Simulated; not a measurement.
# Run report: C3H9Al, geometry relaxation

- system: C3H9Al
- method: RKS PBE0-D4/def2-TZVP

Figures and captions count atoms from 1; the log counts them from 0 in places.

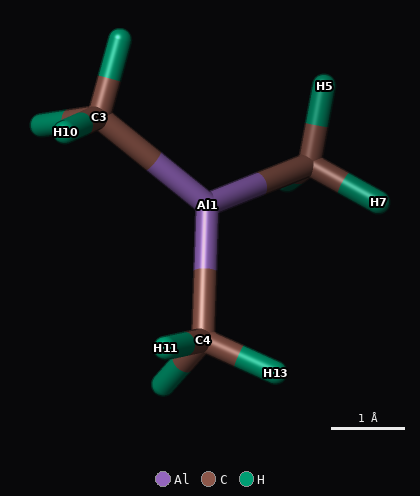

Figure 1. The input geometry (stick view, seen at a tilt; atoms are numbered from 1 in the order of the input). Sticks mark near contacts.

Input
```yaml
crystal:
  periodic: [false, false, false]
  atoms:
    - {symbol: Al, position_ang: [-0.162002, -0.099801, 0.088863]}
    - {symbol: C, position_ang: [0.938088, -1.532832, 0.851872]}
    - {symbol: C, position_ang: [-1.110257, -0.393028, -1.602523]}
    - {symbol: C, position_ang: [-0.542682, 1.505670, 1.152121]}
    - {symbol: H, position_ang: [1.421442, -2.149577, 0.088344]}
    - {symbol: H, position_ang: [0.311743, -2.208902, 1.446701]}
    - {symbol: H, position_ang: [1.714689, -1.155362, 1.523696]}
    - {symbol: H, position_ang: [-0.562726, -1.045879, -2.288806]}
    - {symbol: H, position_ang: [-2.073785, -0.881216, -1.411462]}
    - {symbol: H, position_ang: [-1.332498, 0.540422, -2.128104]}
    - {symbol: H, position_ang: [-0.789390, 2.376597, 0.537699]}
    - {symbol: H, position_ang: [-1.413402, 1.322235, 1.793721]}
    - {symbol: H, position_ang: [0.279775, 1.781781, 1.818623]}
basis:
  gaussian: {orbitals: def2-TZVP}
hamiltonian: {xc: pbe0, dispersion: d4}
relax: {f_tol: 0.005, max_steps: 200}
```

Run as:
```bash
dft run in.yaml --threads 8 --pin off --events-out ev --progress --plain --max-ram 19148MiB
```

Output
```
Functional definition: PBE0
  name "PBE0"
  cite "Adamo & Barone, J. Chem. Phys. 110, 6158 (1999) doi:10.1063/1.478522"
  cite "Perdew, Burke & Ernzerhof, Phys. Rev. Lett. 77, 3865 (1996) doi:10.1103/PhysRevLett.77.3865"
  parent pbe
  parameter a = 0.25
  parameter kappa = 0.804
  parameter beta = 0.06672455060314922
  exchange = (1 - a)*pbe_x(kappa = kappa, mu = beta*pi^2/3) + a*exact_x
  correlation = pbe_c(beta = beta)
1215 factors; their error is unknown
mean field evaluation 1: about -9833.8068 eV, gradient 8.4e1 eV
mean field evaluation 2: about -9829.8129 eV, gradient 8.6e1 eV
mean field evaluation 4: about -9849.5425 eV, gradient 1.2e0 eV
mean field evaluation 8: about -9849.5470 eV, gradient 3.2e-1 eV
mean field evaluation 16: about -9849.5471 eV, gradient 4.2e-5 eV
mean field -9849.54711334 eV, -361.9641801523 hartree, gradient 4.2e-5 eV, S^2 0.000000; 0 other end points of the search recorded, 0 dependent functions left out
the calculation of the forces begins
reference -9849.54714849 eV, -361.9641814442 hartree; 20, 20 occupied and 164, 164 virtual orbitals, 1215 factors
relax step   1: F+E_penalty+E_count = -9849.71871714 eV  Δ(F+E_penalty+E_count) = +0.000e0 eV  max|allowed force component| = 2.401e-1 eV/Å  Δτ_max = 0.0000 Å  (25 SCF iters, accepted)
these checks for a lower state are left out or cut short: starts, cluster_reference, orbital_swaps, neighbouring_geometries, increment
1215 factors; their error is unknown
mean field -9849.55327086 eV, -361.9644064371 hartree, gradient 6.2e-6 eV, S^2 0.000000; 0 other end points of the search recorded, 0 dependent functions left out
the calculation of the forces begins
reference -9849.55330601 eV, -361.9644077287 hartree; 20, 20 occupied and 164, 164 virtual orbitals, 1215 factors
relax step   2: F+E_penalty+E_count = -9849.72484782 eV  Δ(F+E_penalty+E_count) = -6.131e-3 eV  max|allowed force component| = 5.849e-2 eV/Å  Δτ_max = 0.0546 Å  (28 SCF iters, accepted)
these checks for a lower state are left out or cut short: starts, cluster_reference, orbital_swaps, neighbouring_geometries, increment
1215 factors; their error is unknown
mean field -9849.55395018 eV, -361.9644314015 hartree, gradient 5.9e-6 eV, S^2 0.000000; 0 other end points of the search recorded, 0 dependent functions left out
the calculation of the forces begins
reference -9849.55398530 eV, -361.9644326924 hartree; 20, 20 occupied and 164, 164 virtual orbitals, 1215 factors
relax step   3: F+E_penalty+E_count = -9849.72560900 eV  Δ(F+E_penalty+E_count) = -7.612e-4 eV  max|allowed force component| = 1.471e-2 eV/Å  Δτ_max = 0.0063 Å  (29 SCF iters, accepted)
these checks for a lower state are left out or cut short: starts, cluster_reference, orbital_swaps, neighbouring_geometries, increment
1215 factors; their error is unknown
mean field evaluation 32: about -9849.5546 eV, gradient 9.1e-4 eV
mean field -9849.55416491 eV, -361.9644392927 hartree, gradient 5.8e-6 eV, S^2 0.000000; 0 other end points of the search recorded, 0 dependent functions left out
the calculation of the forces begins
reference -9849.55420002 eV, -361.9644405832 hartree; 20, 20 occupied and 164, 164 virtual orbitals, 1215 factors
relax step   4: F+E_penalty+E_count = -9849.72587040 eV  Δ(F+E_penalty+E_count) = -2.614e-4 eV  max|allowed force component| = 1.210e-2 eV/Å  Δτ_max = 0.0102 Å  (29 SCF iters, accepted)
these checks for a lower state are left out or cut short: starts, cluster_reference, orbital_swaps, neighbouring_geometries, increment
1215 factors; their error is unknown
mean field -9849.55425493 eV, -361.9644426011 hartree, gradient 5.9e-6 eV, S^2 0.000000; 0 other end points of the search recorded, 0 dependent functions left out
the calculation of the forces begins
reference -9849.55429005 eV, -361.9644438916 hartree; 20, 20 occupied and 164, 164 virtual orbitals, 1215 factors
relax step   5: F+E_penalty+E_count = -9849.72591780 eV  Δ(F+E_penalty+E_count) = -4.740e-5 eV  max|allowed force component| = 2.480e-3 eV/Å  Δτ_max = 0.0057 Å  (29 SCF iters, accepted)
```

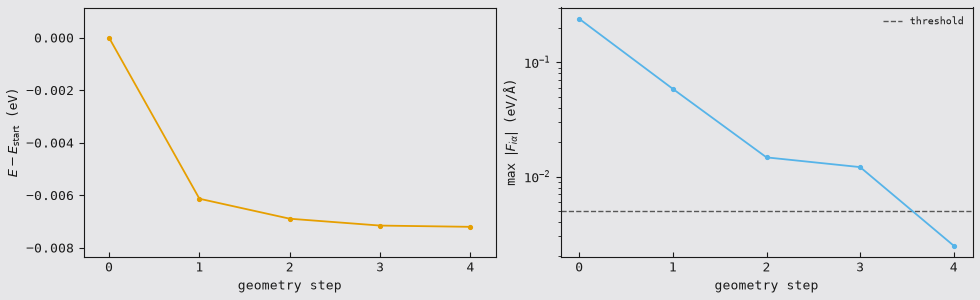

Figure 2. Progress of the relaxation, step by step (the first geometry is step 0 here and step 1 in the log).

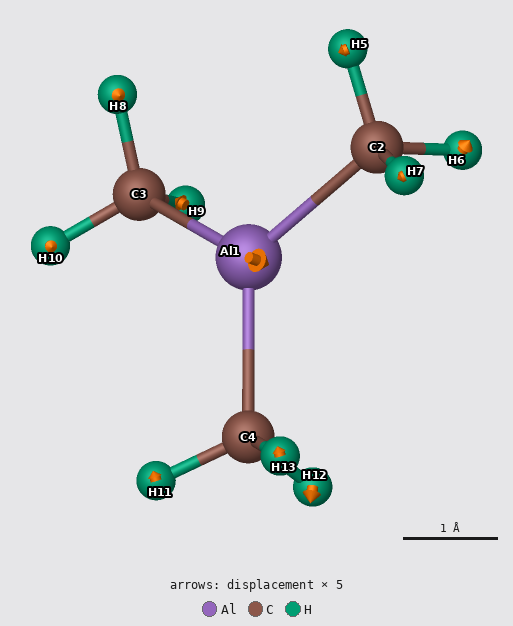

Figure 3. The starting structure with the displacements as orange arrows, magnified 5 times (ball-and-stick view, seen at a tilt). The two geometries are laid on each other by the best rigid fit. Al1 moves most after the best rigid fit: 0.066 Å. Largest moves by element: Al 0.066 Å, H 0.038 Å, C 0.006 Å. The energy falls by 0.007 eV in 4 geometry steps. The largest force component goes from 0.24 to 0.0025 eV/Å. (Atoms are counted from 1 in the order of the input.)

```
1215 factors; their error is unknown
mean field -9849.55425493 eV, -361.9644426011 hartree, gradient 2.0e-5 eV, S^2 0.000000; 1 other end points of the search recorded, 0 dependent functions left out
the calculation of the forces begins
reference -9849.55429005 eV, -361.9644438916 hartree; 20, 20 occupied and 164, 164 virtual orbitals, 1215 factors
Total energy: -9849.72595292 eV, -361.9707523857 hartree
Atom 0 at    -0.213722    -0.126473     0.119646 Å, force    -0.000689    -0.000394     0.000369 eV/Å
Atom 1 at     0.934991    -1.533376     0.852907 Å, force     0.000895     0.002186    -0.001518 eV/Å
Atom 2 at    -1.112276    -0.394231    -1.600094 Å, force     0.002480     0.001289     0.000365 eV/Å
Atom 3 at    -0.547609     1.502542     1.154775 Å, force     0.002121    -0.000458    -0.001952 eV/Å
Atom 4 at     1.418207    -2.131923     0.075466 Å, force    -0.000677    -0.000160    -0.000168 eV/Å
Atom 5 at     0.335550    -2.228591     1.454006 Å, force    -0.000279    -0.001219     0.000800 eV/Å
Atom 6 at     1.712502    -1.141328     1.514669 Å, force    -0.000208     0.000114     0.000538 eV/Å
Atom 7 at    -0.545397    -1.039991    -2.276708 Å, force    -0.000114    -0.000490     0.000508 eV/Å
Atom 8 at    -2.081822    -0.883073    -1.442030 Å, force    -0.001295    -0.000655    -0.000379 eV/Å
Atom 9 at    -1.319388     0.545976    -2.119008 Å, force    -0.000476     0.000272     0.000214 eV/Å
Atom 10 at    -0.778134     2.364716     0.522582 Å, force    -0.000722    -0.000288    -0.000362 eV/Å
Atom 11 at    -1.415013     1.356180     1.810644 Å, force    -0.001033     0.000486     0.001067 eV/Å
Atom 12 at     0.291105     1.769681     1.803890 Å, force    -0.000003    -0.000684     0.000518 eV/Å
Dipole moment:     0.001025     0.000570    -0.000589 e Å
```

Trajectory as extended XYZ (Å, eV, eV/Å), 5 frames, from step=1 to step=5
```
13
Properties=species:S:1:pos:R:3:forces:R:3 step=1 energy=-9849.71872
Al   -0.1620   -0.0998    0.0889   -0.2401  -0.1101   0.1491
C     0.9381   -1.5328    0.8519    0.0980   0.0606  -0.0641
C    -1.1103   -0.3930   -1.6025    0.1070   0.0555  -0.0534
C    -0.5427    1.5057    1.1521    0.0953   0.0277  -0.0666
H     1.4214   -2.1496    0.0883   -0.0022   0.0025   0.0072
H     0.3117   -2.2089    1.4467   -0.0320   0.0216  -0.0024
H     1.7147   -1.1554    1.5237   -0.0041  -0.0133   0.0021
H    -0.5627   -1.0459   -2.2888   -0.0059   0.0046   0.0030
H    -2.0738   -0.8812   -1.4115    0.0024   0.0027   0.0385
H    -1.3325    0.5404   -2.1281   -0.0083  -0.0111  -0.0028
H    -0.7894    2.3766    0.5377    0.0061  -0.0064   0.0052
H    -1.4134    1.3222    1.7937   -0.0107  -0.0342  -0.0070
H     0.2798    1.7818    1.8186   -0.0055   0.0000  -0.0087
13
Properties=species:S:1:pos:R:3:forces:R:3 step=2 energy=-9849.72485
Al   -0.2048   -0.1227    0.1139    0.0585   0.0425  -0.0290
C     0.9394   -1.5327    0.8523   -0.0063   0.0174  -0.0145
C    -1.1102   -0.3922   -1.6036    0.0180   0.0039   0.0144
C    -0.5432    1.5056    1.1525    0.0010  -0.0254  -0.0126
H     1.4230   -2.1411    0.0823   -0.0196   0.0109   0.0005
H     0.3231   -2.2163    1.4493    0.0105  -0.0270   0.0175
H     1.7161   -1.1489    1.5202   -0.0206   0.0066  -0.0039
H    -0.5536   -1.0416   -2.2857   -0.0014   0.0008   0.0224
H    -2.0759   -0.8811   -1.4250   -0.0233  -0.0081  -0.0231
H    -1.3265    0.5443   -2.1260    0.0005  -0.0052   0.0214
H    -0.7824    2.3725    0.5297   -0.0018  -0.0223  -0.0041
H    -1.4129    1.3368    1.8001   -0.0096   0.0260   0.0201
H     0.2870    1.7775    1.8109   -0.0060  -0.0200  -0.0091
13
Properties=species:S:1:pos:R:3:forces:R:3 step=3 energy=-9849.72561
Al   -0.2040   -0.1218    0.1137    0.0091   0.0098  -0.0029
C     0.9376   -1.5324    0.8522   -0.0045   0.0074  -0.0061
C    -1.1105   -0.3928   -1.6019    0.0070   0.0009   0.0077
C    -0.5445    1.5041    1.1529   -0.0041  -0.0147  -0.0034
H     1.4206   -2.1379    0.0801   -0.0063   0.0033  -0.0008
H     0.3261   -2.2197    1.4506    0.0076  -0.0077   0.0043
H     1.7140   -1.1462    1.5186   -0.0059   0.0024  -0.0003
H    -0.5510   -1.0413   -2.2821    0.0003  -0.0004   0.0071
H    -2.0777   -0.8819   -1.4294   -0.0047  -0.0008  -0.0106
H    -1.3245    0.5448   -2.1228   -0.0003  -0.0007   0.0063
H    -0.7814    2.3691    0.5271   -0.0004  -0.0061  -0.0028
H    -1.4138    1.3421    1.8033    0.0024   0.0128   0.0040
H     0.2881    1.7741    1.8085   -0.0002  -0.0062  -0.0024
13
Properties=species:S:1:pos:R:3:forces:R:3 step=4 energy=-9849.72587
Al   -0.2095   -0.1243    0.1171   -0.0048  -0.0035   0.0024
C     0.9357   -1.5326    0.8524   -0.0082  -0.0049   0.0050
C    -1.1113   -0.3936   -1.6004   -0.0086  -0.0047   0.0045
C    -0.5464    1.5026    1.1538   -0.0121  -0.0054   0.0076
H     1.4185   -2.1336    0.0768    0.0024  -0.0011  -0.0019
H     0.3318   -2.2253    1.4526    0.0060   0.0040  -0.0041
H     1.7124   -1.1426    1.5162    0.0035   0.0007   0.0011
H    -0.5471   -1.0404   -2.2780    0.0019  -0.0008  -0.0025
H    -2.0802   -0.8828   -1.4372    0.0068   0.0035  -0.0031
H    -1.3213    0.5457   -2.1196    0.0003   0.0025  -0.0027
H    -0.7793    2.3655    0.5237    0.0005   0.0037  -0.0019
H    -1.4147    1.3511    1.8081    0.0090   0.0039  -0.0058
H     0.2902    1.7704    1.8052    0.0033   0.0022   0.0015
13
Properties=species:S:1:pos:R:3:forces:R:3 step=5 energy=-9849.72592
Al   -0.2137   -0.1265    0.1196   -0.0007  -0.0004   0.0004
C     0.9350   -1.5334    0.8529    0.0009   0.0022  -0.0015
C    -1.1123   -0.3942   -1.6001    0.0025   0.0013   0.0004
C    -0.5476    1.5025    1.1548    0.0021  -0.0005  -0.0020
H     1.4182   -2.1319    0.0755   -0.0007  -0.0002  -0.0002
H     0.3356   -2.2286    1.4540   -0.0003  -0.0012   0.0008
H     1.7125   -1.1413    1.5147   -0.0002   0.0001   0.0005
H    -0.5454   -1.0400   -2.2767   -0.0001  -0.0005   0.0005
H    -2.0818   -0.8831   -1.4420   -0.0013  -0.0007  -0.0004
H    -1.3194    0.5460   -2.1190   -0.0005   0.0003   0.0002
H    -0.7781    2.3647    0.5226   -0.0007  -0.0003  -0.0004
H    -1.4150    1.3562    1.8106   -0.0010   0.0005   0.0011
H     0.2911    1.7697    1.8039    0.0000  -0.0007   0.0005
```

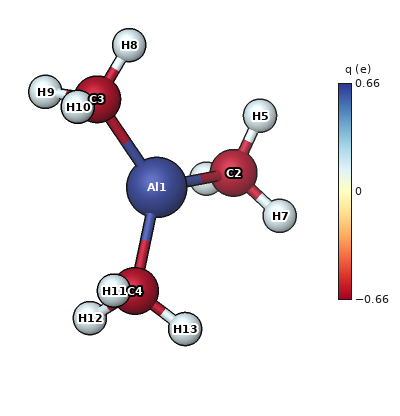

Figure 4. Mulliken charges, as the colour of each atom (ball-and-stick view, seen at a tilt; atoms are numbered from 1 in the order of the input; Mulliken charges depend strongly on the basis). By element: Al +0.63, C −0.62 and H +0.14 e.

Summary

| quantity | value |
| --- | --- |
| outcome | converged |
| total energy | −9849.7260 eV |
| mean-field energy | −9849.5543 eV |
| dispersion energy | −0.1717 eV |
| SCF solution under orbital rotations | stable |
| largest force (length of the vector) at the end | 0.003 eV/Å |
| dipole moment | 0.01 D |
| hardware | 8 threads of Intel Xeon @ 2.90GHz, 31 GiB of memory available, shared host |
| wall time | 6.5 s (CPU time 40 s) |
| peak memory | 0.62 GiB |
